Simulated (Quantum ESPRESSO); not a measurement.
# KMnAs: cost and accuracy of the k mesh, part 2 of 2

Aim: see how far moments and order energies of KMnAs move with the k mesh, and what each rung costs.

Quantum ESPRESSO 7.5; LDA; plane waves with GBRV 1.5 LDA potentials, no spin-orbit coupling (settings of the first rung).

So far, largest spin moment in the atom's sphere (μB): step 2 (rung 1, start ferro ++) 3.13; step 3 (rung 1, start antiferro +-) 3.46; step 4 (rung 2, start ferro ++) 3.49; step 5 (rung 2, start antiferro +-) 3.55.

## Step 6: Rung 4, start ferro ++

pw.in

```
&CONTROL
  calculation = 'scf'
  prefix = 'pwscf'
  outdir = './tmp'
  pseudo_dir = './pseudo'
  disk_io = 'nowf'
/
&SYSTEM
  ibrav = 0
  nat = 6
  ntyp = 3
  ecutwfc = 40
  ecutrho = 280
  nbnd = 43
  occupations = 'smearing'
  smearing = 'fd'
  degauss = 0.00734986
  nspin = 2
  starting_magnetization(1) = 0
  starting_magnetization(2) = 0.2333
  starting_magnetization(3) = 0
/
&ELECTRONS
  conv_thr = 1.2d-08
  electron_maxstep = 150
  mixing_beta = 0.3
/
ATOMIC_SPECIES
K      39.0983 k_lda_v1.4.uspp.F.UPF
Mn     54.9380 mn_lda_v1.5.uspp.F.UPF
As     74.9216 as_lda_v1.uspp.F.UPF
CELL_PARAMETERS bohr
   8.2616312833    0.0000000000    0.0000000000
   0.0000000000    8.2616312833    0.0000000000
   0.0000000000    0.0000000000   15.0698685350
ATOMIC_POSITIONS crystal
K       0.5000000000    0.0000000000    0.6528580000
K       0.0000000000    0.5000000000    0.3471420000
Mn      0.5000000000    0.5000000000    0.0000000000
Mn      0.0000000000    0.0000000000    0.0000000000
As      0.5000000000    0.0000000000    0.1707350000
As      0.0000000000    0.5000000000    0.8292650000
K_POINTS automatic
6 6 6 0 0 0
```

Command:

```console
$ OMP_NUM_THREADS=1 mpirun -n 2 pw.x -nk 2 -in pw.in > pw.out
```

What it wrote:

```text
     [... lines left out ...]
Program PWSCF v.7.5 starts
     [... lines left out ...]
     number of atoms/cell      =            6
     [... lines left out ...]
     number of electrons       =        58.00
     number of Kohn-Sham states=           43
     kinetic-energy cutoff     =      40.0000  Ry
     charge density cutoff     =     280.0000  Ry
     scf convergence threshold =      1.2E-08
     [... lines left out ...]
     16 Sym. Ops., with inversion, found ( 8 have fractional translation)
     [... lines left out ...]
     number of k points=    40  Fermi-Dirac smearing, width (Ry)=  0.0073
     [... lines left out ...]
     iteration # 17     ecut=    40.00 Ry     beta= 0.30
     [... lines left out ...]
     Magnetic moment per site  (integrated on atomic sphere of radius R)
     atom   1 (R=0.320)  charge=  8.0698  magn=  0.0364
     atom   2 (R=0.320)  charge=  8.0698  magn=  0.0364
     atom   3 (R=0.243)  charge= 13.2973  magn=  3.4575
     atom   4 (R=0.243)  charge= 13.2973  magn=  3.4575
     atom   5 (R=0.243)  charge=  3.0072  magn= -0.0432
     atom   6 (R=0.243)  charge=  3.0072  magn= -0.0432
     [... lines left out ...]
     the Fermi energy is     6.9235 ev
!    total energy              =    -615.96114498 Ry
     estimated scf accuracy    <          2.2E-09 Ry
     smearing contrib. (-TS)   =      -0.01104678 Ry
     [... lines left out ...]
     total magnetization       =     7.69 Bohr mag/cell
     absolute magnetization    =     7.96 Bohr mag/cell
     convergence has been achieved in  17 iterations
```

The job ended after 2.3 min (2 MPI ranks of Intel Xeon 6975P-C (Granite Rapids), shared host; peak memory 0.68 GiB; 4.6 min of CPU time).

Numbers from this step:

* magnetization: 7.693 μB
* final state: ferromagnetic
* largest moment: 3.457 μB

## Step 7: Rung 4, start antiferro +-

pw.in: that of step 6 with these lines changed.

```diff
@@ -10,6 +10,6 @@
   nat = 6
-  ntyp = 3
+  ntyp = 4
   ecutwfc = 40
   ecutrho = 280
-  nbnd = 43
+  nbnd = 39
   occupations = 'smearing'
@@ -20,3 +20,4 @@
   starting_magnetization(2) = 0.2333
-  starting_magnetization(3) = 0
+  starting_magnetization(3) = -0.2333
+  starting_magnetization(4) = 0
 /
@@ -29,3 +30,4 @@
 K      39.0983 k_lda_v1.4.uspp.F.UPF
-Mn     54.9380 mn_lda_v1.5.uspp.F.UPF
+Mn1    54.9380 mn_lda_v1.5.uspp.F.UPF
+Mn2    54.9380 mn_lda_v1.5.uspp.F.UPF
 As     74.9216 as_lda_v1.uspp.F.UPF
@@ -38,4 +40,4 @@
 K       0.0000000000    0.5000000000    0.3471420000
-Mn      0.5000000000    0.5000000000    0.0000000000
-Mn      0.0000000000    0.0000000000    0.0000000000
+Mn1     0.5000000000    0.5000000000    0.0000000000
+Mn2     0.0000000000    0.0000000000    0.0000000000
 As      0.5000000000    0.0000000000    0.1707350000
```

What it wrote:

```text
     [... lines left out ...]
Program PWSCF v.7.5 starts
     [... lines left out ...]
     number of atoms/cell      =            6
     [... lines left out ...]
     number of electrons       =        58.00
     number of Kohn-Sham states=           39
     kinetic-energy cutoff     =      40.0000  Ry
     charge density cutoff     =     280.0000  Ry
     scf convergence threshold =      1.2E-08
     [... lines left out ...]
      8 Sym. Ops. (no inversion) found
     [... lines left out ...]
     number of k points=    40  Fermi-Dirac smearing, width (Ry)=  0.0073
     [... lines left out ...]
     iteration # 18     ecut=    40.00 Ry     beta= 0.30
     [... lines left out ...]
     Magnetic moment per site  (integrated on atomic sphere of radius R)
     atom   1 (R=0.320)  charge=  8.0627  magn= -0.0000
     atom   2 (R=0.320)  charge=  8.0627  magn= -0.0000
     atom   3 (R=0.243)  charge= 13.2891  magn=  3.5569
     atom   4 (R=0.243)  charge= 13.2884  magn= -3.5568
     atom   5 (R=0.243)  charge=  3.0229  magn=  0.0000
     atom   6 (R=0.243)  charge=  3.0229  magn=  0.0000
     [... lines left out ...]
     the Fermi energy is     6.9294 ev
!    total energy              =    -616.01656185 Ry
     estimated scf accuracy    <          8.2E-09 Ry
     smearing contrib. (-TS)   =      -0.00117701 Ry
     [... lines left out ...]
     total magnetization       =    -0.00 Bohr mag/cell
     absolute magnetization    =     7.94 Bohr mag/cell
     convergence has been achieved in  18 iterations
```

It took 2.3 min on 2 MPI ranks; peak memory 0.68 GiB; 4.7 min of CPU time.

Read from the output:

```yaml
magnetization: 0 μB
final_state: antiferromagnetic
largest_moment: 3.557 μB
```

## Step 8: Rung 5, start ferro ++

pw.in

```
&CONTROL
  calculation = 'scf'
  prefix = 'pwscf'
  outdir = './tmp'
  pseudo_dir = './pseudo'
  disk_io = 'nowf'
/
&SYSTEM
  ibrav = 0
  nat = 6
  ntyp = 3
  ecutwfc = 40
  ecutrho = 280
  nbnd = 43
  occupations = 'smearing'
  smearing = 'fd'
  degauss = 0.00734986
  nspin = 2
  starting_magnetization(1) = 0
  starting_magnetization(2) = 0.2333
  starting_magnetization(3) = 0
/
&ELECTRONS
  conv_thr = 1.2d-08
  electron_maxstep = 150
  mixing_beta = 0.3
/
ATOMIC_SPECIES
K      39.0983 k_lda_v1.4.uspp.F.UPF
Mn     54.9380 mn_lda_v1.5.uspp.F.UPF
As     74.9216 as_lda_v1.uspp.F.UPF
CELL_PARAMETERS bohr
   8.2616312833    0.0000000000    0.0000000000
   0.0000000000    8.2616312833    0.0000000000
   0.0000000000    0.0000000000   15.0698685350
ATOMIC_POSITIONS crystal
K       0.5000000000    0.0000000000    0.6528580000
K       0.0000000000    0.5000000000    0.3471420000
Mn      0.5000000000    0.5000000000    0.0000000000
Mn      0.0000000000    0.0000000000    0.0000000000
As      0.5000000000    0.0000000000    0.1707350000
As      0.0000000000    0.5000000000    0.8292650000
K_POINTS automatic
8 8 8 0 0 0
```

What it wrote:

```text
     [... lines left out ...]
Program PWSCF v.7.5 starts
     [... lines left out ...]
     number of atoms/cell      =            6
     [... lines left out ...]
     number of electrons       =        58.00
     number of Kohn-Sham states=           43
     kinetic-energy cutoff     =      40.0000  Ry
     charge density cutoff     =     280.0000  Ry
     scf convergence threshold =      1.2E-08
     [... lines left out ...]
     16 Sym. Ops., with inversion, found ( 8 have fractional translation)
     [... lines left out ...]
     number of k points=    75  Fermi-Dirac smearing, width (Ry)=  0.0073
     [... lines left out ...]
     iteration # 17     ecut=    40.00 Ry     beta= 0.30
     [... lines left out ...]
     Magnetic moment per site  (integrated on atomic sphere of radius R)
     atom   1 (R=0.320)  charge=  8.0699  magn=  0.0368
     atom   2 (R=0.320)  charge=  8.0699  magn=  0.0368
     atom   3 (R=0.243)  charge= 13.2972  magn=  3.4622
     atom   4 (R=0.243)  charge= 13.2972  magn=  3.4622
     atom   5 (R=0.243)  charge=  3.0072  magn= -0.0430
     atom   6 (R=0.243)  charge=  3.0072  magn= -0.0430
     [... lines left out ...]
     the Fermi energy is     6.9206 ev
!    total energy              =    -615.96149515 Ry
     estimated scf accuracy    <          1.8E-09 Ry
     smearing contrib. (-TS)   =      -0.01074034 Ry
     [... lines left out ...]
     total magnetization       =     7.71 Bohr mag/cell
     absolute magnetization    =     7.97 Bohr mag/cell
     convergence has been achieved in  17 iterations
```

Elapsed: 4.2 min, on 2 MPI ranks; peak memory 0.89 GiB; 8.3 min of CPU time.

Read from the output:

* magnetization: 7.708 μB
* final state: ferromagnetic
* largest moment: 3.462 μB

## Step 9: Rung 5, start antiferro +-

pw.in: that of step 8 with these lines changed.

```diff
@@ -10,6 +10,6 @@
   nat = 6
-  ntyp = 3
+  ntyp = 4
   ecutwfc = 40
   ecutrho = 280
-  nbnd = 43
+  nbnd = 39
   occupations = 'smearing'
@@ -20,3 +20,4 @@
   starting_magnetization(2) = 0.2333
-  starting_magnetization(3) = 0
+  starting_magnetization(3) = -0.2333
+  starting_magnetization(4) = 0
 /
@@ -29,3 +30,4 @@
 K      39.0983 k_lda_v1.4.uspp.F.UPF
-Mn     54.9380 mn_lda_v1.5.uspp.F.UPF
+Mn1    54.9380 mn_lda_v1.5.uspp.F.UPF
+Mn2    54.9380 mn_lda_v1.5.uspp.F.UPF
 As     74.9216 as_lda_v1.uspp.F.UPF
@@ -38,4 +40,4 @@
 K       0.0000000000    0.5000000000    0.3471420000
-Mn      0.5000000000    0.5000000000    0.0000000000
-Mn      0.0000000000    0.0000000000    0.0000000000
+Mn1     0.5000000000    0.5000000000    0.0000000000
+Mn2     0.0000000000    0.0000000000    0.0000000000
 As      0.5000000000    0.0000000000    0.1707350000
```

What it wrote:

```text
     [... lines left out ...]
Program PWSCF v.7.5 starts
     [... lines left out ...]
     number of atoms/cell      =            6
     [... lines left out ...]
     number of electrons       =        58.00
     number of Kohn-Sham states=           39
     kinetic-energy cutoff     =      40.0000  Ry
     charge density cutoff     =     280.0000  Ry
     scf convergence threshold =      1.2E-08
     [... lines left out ...]
      8 Sym. Ops. (no inversion) found
     [... lines left out ...]
     number of k points=    75  Fermi-Dirac smearing, width (Ry)=  0.0073
     [... lines left out ...]
     iteration # 18     ecut=    40.00 Ry     beta= 0.30
     [... lines left out ...]
     Magnetic moment per site  (integrated on atomic sphere of radius R)
     atom   1 (R=0.320)  charge=  8.0628  magn= -0.0000
     atom   2 (R=0.320)  charge=  8.0628  magn= -0.0000
     atom   3 (R=0.243)  charge= 13.2890  magn=  3.5577
     atom   4 (R=0.243)  charge= 13.2884  magn= -3.5576
     atom   5 (R=0.243)  charge=  3.0229  magn=  0.0000
     atom   6 (R=0.243)  charge=  3.0229  magn=  0.0000
     [... lines left out ...]
     the Fermi energy is     6.9248 ev
!    total energy              =    -616.01667566 Ry
     estimated scf accuracy    <          5.2E-10 Ry
     smearing contrib. (-TS)   =      -0.00111676 Ry
     [... lines left out ...]
     total magnetization       =     0.00 Bohr mag/cell
     absolute magnetization    =     7.94 Bohr mag/cell
     convergence has been achieved in  18 iterations
```

It took 4.1 min on 2 MPI ranks; peak memory 0.86 GiB.

Read from the output:

| Quantity | Value |
| --- | --- |
| magnetization | 0 μB |
| final state | antiferromagnetic |
| largest moment | 3.558 μB |

## Step 10: What a mistake does

One input was spoiled on purpose, to see how the program answers.

pw.in

```
&CONTROL
  calculation = 'scf'
  prefix = 'pwscf'
  outdir = './tmp'
  pseudo_dir = './pseudo'
  disk_io = 'nowf'
/
&SYSTEM
  ibrav = 0
  nat = 6
  ntyp = 3
  encut = 500
  ecutwfc = 40
  ecutrho = 280
  nbnd = 43
  occupations = 'smearing'
  smearing = 'fd'
  degauss = 0.00734986
  nspin = 2
  starting_magnetization(1) = 0
  starting_magnetization(2) = 0.2333
  starting_magnetization(3) = 0
/
&ELECTRONS
  conv_thr = 1.2d-08
  electron_maxstep = 50
  mixing_beta = 0.3
/
ATOMIC_SPECIES
K      39.0983 k_lda_v1.4.uspp.F.UPF
Mn     54.9380 mn_lda_v1.5.uspp.F.UPF
As     74.9216 as_lda_v1.uspp.F.UPF
CELL_PARAMETERS angstrom
   4.3718670000    0.0000000000    0.0000000000
   0.0000000000    4.3718670000    0.0000000000
   0.0000000000    0.0000000000    7.9746310000
ATOMIC_POSITIONS crystal
K       0.5000000000    0.0000000000    0.6528580000
K       0.0000000000    0.5000000000    0.3471420000
Mn      0.5000000000    0.5000000000    0.0000000000
Mn      0.0000000000    0.0000000000    0.0000000000
As      0.5000000000    0.0000000000    0.1707350000
As      0.0000000000    0.5000000000    0.8292650000
K_POINTS automatic
8 8 8 0 0 0
```

What it wrote:

```text
     [... lines left out ...]
Program PWSCF v.7.5 starts
     Error in routine  read_namelists (1):
      bad line in namelist &system: "  encut = 500" (error could be in the previous line)
 %%%%%%%%%%%%%%%%%%%%%%%%%%%%%%%%%%%%%%%%%%%%%%%%%%%%%%%%%%%%%%%%%%%%%%%%%%%%%%
     stopping ...
```

Wall time 0.59 s (2 MPI ranks); peak memory 0.05 GiB.

The program refused the input before any cycle.

The program's message: “read_namelists (1): bad line in namelist &system: " encut = 500" (error could be in the previous line)”

The fault put into the input: a keyword of another program.

## Step 11: Side by side

Ladder, by row:

```
rung   mesh  state from the first start  state from the second start  second less first (meV a seeded atom)  moment, first (μB)  moment, second (μB)  CPU time (s)
   1  2x2x1               ferromagnetic            antiferromagnetic                                 -232.9               3.127                3.458         118.3
   2  4x4x2               ferromagnetic            antiferromagnetic                                 -360.6               3.494                3.551         210.1
   4  6x6x6               ferromagnetic            antiferromagnetic                                   -377               3.457                3.557         555.7
   5  8x8x8               ferromagnetic            antiferromagnetic                                 -375.4               3.462                3.558         988.5
```

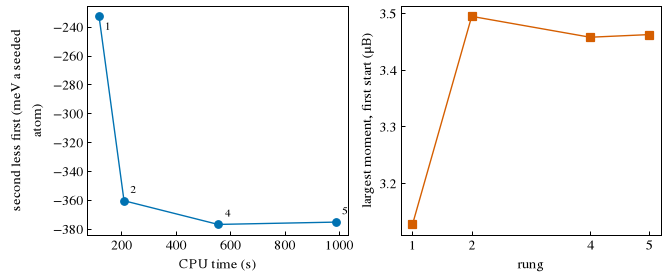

Result against cost, rungs numbered as in the table, and the moment by rung.

## Step 12: What came out

```
range of the largest moment, first start             : 3.13 to 3.49 μB; second start 3.46 to 3.56 μB
range of CPU time                                    : 2 min to 16 min
range of the energy difference                       : -377 to -233 meV a seeded atom
first rung that agrees with the last (margins below) : 2
```

From rung 2 on the states are those of the last rung, the moments stay within 0.05 μB of it and the difference within 19 meV; rung 2 took 21 % of its CPU time. Energies are free energies at an electronic temperature of 1160 K, which lowers moments and differences where the moments are itinerant.

[Logs and program files are shortened in this print: banners, set-up blocks, solver, clock and traceback lines can be left out without a mark of their own.]

[Logs are printed without paths, hosts, clocks, repeated set-up lines and the standing remarks that a program may print on its own settings, such as how far it seeks lower states.]

[Hosts, paths, dates, database ids (printed as entryN), source tags and the programs' standing remarks are cut or masked in the printed files.]

[Where a cell is said to come from a database of computed structures, the database is the Materials Project.]
